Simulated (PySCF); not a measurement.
**B3LYP/def2-SVP run of VHCl2O2 (SMILES [O]=[V]([OH])([Cl])[Cl])**

Aim: the vertical ionisation energy of VHCl2O2 at B3LYP/def2-SVP, from 2 runs. 

The results are computed with PySCF 2.14.0.

### 1 The system as given

VHCl2O2: 6 atoms, total charge 0, spin state singlet. As SMILES, `[O]=[V]([OH])([Cl])[Cl]`. The coordinates come from a PBE0-D4/def2-TZVP relaxation. This is one conformer, not always the lowest.

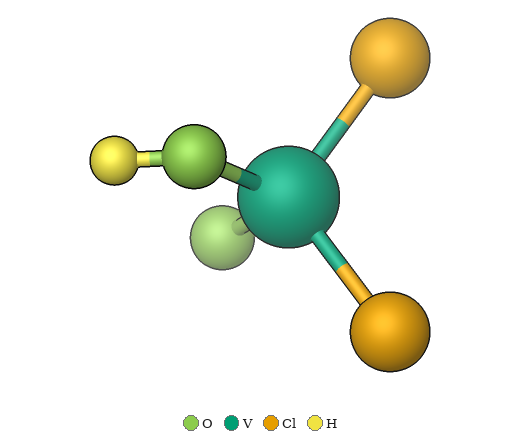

Viewed from a chosen angle; oxygen green, vanadium teal, chlorine amber, hydrogen yellow.

### 2 The energy at B3LYP/def2-SVP

Contents of run.py:

```python
# [O]=[V]([OH])([Cl])[Cl]
from pyscf import gto, dft

system = gto.Mole()
system.atom = '''
O       -1.255600       0.097700       1.020500
V       -0.268500       0.117800      -0.166200
O        1.258700      -0.503500       0.381200
Cl      -1.054400      -1.119700      -1.729800
Cl      -0.047700       2.141200      -0.837600
H        1.409500      -0.797400       1.285700
'''
system.max_memory = 1860
system.verbose = 3
system.basis = 'def2-svp'
system.build()

calc0 = dft.RKS(system, xc='b3lyp')
calc0.grids.level = 5
calc0.conv_tol = 1e-10
calc0.kernel()
if not calc0.converged:
    calc0 = calc0.newton().run(calc0.mo_coeff, calc0.mo_occ)

e_final = calc0.e_tot
print('Final energy', e_final)
```

Launch:

```
OMP_NUM_THREADS=1 python run.py
```

The program printed:

```text
converged SCF energy = -2015.15806454364
Final energy -2015.1580645436386
```

Run time: 17 s. Hardware: 1 thread of Intel Xeon 6975P-C (Granite Rapids), shared host; peak memory 0.54 GiB.

### 3 The doublet cation, same level

Contents of input.py:

```python
from pyscf import gto, dft

mol = gto.Mole()
mol.atom = '''
O       -1.255600       0.097700       1.020500
V       -0.268500       0.117800      -0.166200
O        1.258700      -0.503500       0.381200
Cl      -1.054400      -1.119700      -1.729800
Cl      -0.047700       2.141200      -0.837600
H        1.409500      -0.797400       1.285700
'''
mol.spin = 1
mol.verbose = 4
mol.max_memory = 1860
mol.basis = 'def2-svp'
mol.charge = 1
mol.build()

myscf = dft.UKS(mol)
myscf.xc = 'b3lyp'
myscf.conv_tol = 1e-10
myscf.grids.level = 5
myscf.kernel()
if not myscf.converged:
    myscf = myscf.newton().run(myscf.mo_coeff, myscf.mo_occ)

energy = myscf.e_tot
print(f'total energy: {energy:.8f} hartree')
```

Launch:

```
OMP_NUM_THREADS=1 python input.py
```

The program printed:

```text
PySCF version 2.14.0

[INPUT] num. atoms = 6
[INPUT] num. electrons = 73
[INPUT] charge = 1
[INPUT] spin (= nelec alpha-beta = 2S) = 1
[INPUT] symmetry False subgroup None
[INPUT] Mole.unit = angstrom
[INPUT] Symbol           X                Y                Z      unit          X                Y                Z       unit  Magmom
[INPUT]  1 O     -1.255600000000   0.097700000000   1.020500000000 AA   -2.372740122004   0.184626242370   1.928465510119 Bohr   0.0
[INPUT]  2 V     -0.268500000000   0.117800000000  -0.166200000000 AA   -0.507391464446   0.222609737474  -0.314072481903 Bohr   0.0
[INPUT]  3 O      1.258700000000  -0.503500000000   0.381200000000 AA    2.378598272990  -0.951477103719   0.720363598684 Bohr   0.0
[INPUT]  4 Cl    -1.054400000000  -1.119700000000  -1.729800000000 AA   -1.992527225741  -2.115926341675  -3.268848250273 Bohr   0.0
[INPUT]  5 Cl    -0.047700000000   2.141200000000  -0.837600000000 AA   -0.090139936142   4.046281577919  -1.582834601936 Bohr   0.0
[INPUT]  6 H      1.409500000000  -0.797400000000   1.285700000000 AA    2.663568972574  -1.506867611728   2.429620878353 Bohr   0.0

nuclear repulsion = 476.685451613569
number of shells = 42
number of NR pGTOs = 200
number of NR cGTOs = 100
basis = def2-svp
ecp = {}

******** <class 'pyscf.dft.uks.UKS'> ********
method = UKS
initial guess = minao
damping factor = 0
level_shift factor = 0
DIIS = <class 'pyscf.scf.diis.CDIIS'>
diis_start_cycle = 1
diis_space = 8
diis_damp = 0
SCF conv_tol = 1e-10
SCF conv_tol_grad = None
SCF max_cycles = 50
direct_scf = True
direct_scf_tol = 1e-13
number electrons alpha = 37  beta = 36
XC library pyscf.dft.libxc version 7.0.0
    S. Lehtola, C. Steigemann, M. J.T. Oliveira, and M. A.L. Marques.,  SoftwareX 7, 1–5 (2018)
XC functionals = b3lyp
    P. J. Stephens, F. J. Devlin, C. F. Chabalowski, and M. J. Frisch.,  J. Phys. Chem. 98, 11623 (1994)
radial grids:
    Treutler-Ahlrichs [JCP 102, 346 (1995); DOI:10.1063/1.469408] (M4) radial grids

becke partition: Becke, JCP 88, 2547 (1988); DOI:10.1063/1.454033
pruning grids: <function nwchem_prune>
grids dens level: 5
symmetrized grids: False
atomic radii adjust function: <function treutler_atomic_radii_adjust>
small_rho_cutoff = 0
Set gradient conv threshold to 1e-05
tot grids = 241376
init E= -2015.27865623514
[... the frontier-level lines of each cycle are left out ...]


cycle= 1 E= -2014.36947561114  delta_E= 0.909  |g|= 0.951  |ddm|= 2.18
cycle= 2 E= -1999.27141463013  delta_E= 15.1  |g|= 5.62  |ddm|= 3.17
cycle= 3 E= -2014.33319434791  delta_E= -15.1  |g|= 0.937  |ddm|=  2.7
cycle= 4 E= -2014.29561096584  delta_E= 0.0376  |g|= 1.04  |ddm|= 1.21
cycle= 5 E= -2014.71726473102  delta_E= -0.422  |g|= 0.264  |ddm|= 0.593
cycle= 6 E= -2014.72637317855  delta_E= -0.00911  |g|= 0.195  |ddm|= 0.222
cycle= 7 E= -2014.74250861295  delta_E= -0.0161  |g|= 0.0716  |ddm|= 0.182
cycle= 8 E= -2014.74428590421  delta_E= -0.00178  |g|= 0.0186  |ddm|= 0.0359
cycle= 9 E= -2014.74444277199  delta_E= -0.000157  |g|= 0.00222  |ddm|= 0.0169
cycle= 10 E= -2014.74446097076  delta_E= -1.82e-05  |g|= 0.0016  |ddm|= 0.0118
cycle= 11 E= -2014.74447197294  delta_E= -1.1e-05  |g|= 0.00194  |ddm|= 0.00928
cycle= 12 E= -2014.7444820407  delta_E= -1.01e-05  |g|= 0.00162  |ddm|= 0.00774
cycle= 13 E= -2014.74449983785  delta_E= -1.78e-05  |g|= 0.00136  |ddm|= 0.015
cycle= 14 E= -2014.74454131956  delta_E= -4.15e-05  |g|= 0.000966  |ddm|= 0.04
cycle= 15 E= -2014.74458783865  delta_E= -4.65e-05  |g|= 0.000625  |ddm|= 0.0604
cycle= 16 E= -2014.74460380452  delta_E= -1.6e-05  |g|= 0.000493  |ddm|= 0.031
cycle= 17 E= -2014.74460539281  delta_E= -1.59e-06  |g|= 0.000527  |ddm|= 0.00376
cycle= 18 E= -2014.7446178809  delta_E= -1.25e-05  |g|= 0.000913  |ddm|= 0.0505
cycle= 19 E= -2014.74461717074  delta_E= 7.1e-07  |g|= 0.000333  |ddm|= 0.00936
cycle= 20 E= -2014.74461909553  delta_E= -1.92e-06  |g|= 0.000353  |ddm|= 0.0192
cycle= 21 E= -2014.7446192308  delta_E= -1.35e-07  |g|= 0.000319  |ddm|= 0.00322
cycle= 22 E= -2014.74461925871  delta_E= -2.79e-08  |g|= 0.00024  |ddm|= 0.00124
cycle= 23 E= -2014.74461933835  delta_E= -7.96e-08  |g|= 9.37e-05  |ddm|= 0.00231
cycle= 24 E= -2014.7446193594  delta_E= -2.11e-08  |g|= 2.95e-05  |ddm|= 0.00107
cycle= 25 E= -2014.74461936798  delta_E= -8.58e-09  |g|= 1.95e-05  |ddm|= 0.00122
cycle= 26 E= -2014.74461936874  delta_E= -7.62e-10  |g|= 7.34e-06  |ddm|= 0.000709
cycle= 27 E= -2014.7446193693  delta_E= -5.57e-10  |g|= 3.61e-06  |ddm|= 0.000203
cycle= 28 E= -2014.74461936938  delta_E= -8.28e-11  |g|= 3.56e-06  |ddm|= 3.77e-05
Extra cycle  E= -2014.74461936934  delta_E= 4.14e-11  |g|= 1.16e-05  |ddm|= 1.26e-05
converged SCF energy = -2014.74461936934  <S^2> = 0.77407322  2S+1 = 2.0239301
total energy: -2014.74461937 hartree
```

It took 51 s on 1 thread of Intel Xeon 6975P-C (Granite Rapids), shared host; peak memory 0.56 GiB.

### 4 Results

Level: B3LYP/def2-SVP.

| quantity | value |
| --- | --- |
| singlet VHCl2O2: total energy | -2015.15806 Eh |
| singlet VHCl2O2: dipole moment | 2.28 D |
| singlet VHCl2O2: HOMO energy | -8.83 eV |
| singlet VHCl2O2: LUMO energy | -3.91 eV |
| singlet VHCl2O2: HOMO–LUMO gap | 4.92 eV |
| doublet cation: total energy | -2014.74462 Eh |
| doublet cation: HOMO energy (highest over α and β) | -15.21 eV |
| doublet cation: LUMO energy (lowest over α and β) | -13.66 eV |
| doublet cation: ⟨S²⟩ | 0.774 |
| vertical ionisation energy (to the doublet cation) | 11.250 eV |

The vertical ionisation energy comes to 11.25 eV (259 kcal/mol). −ε(HOMO) before ionisation, 8.83 eV, is 2.42 eV below this ionisation energy.
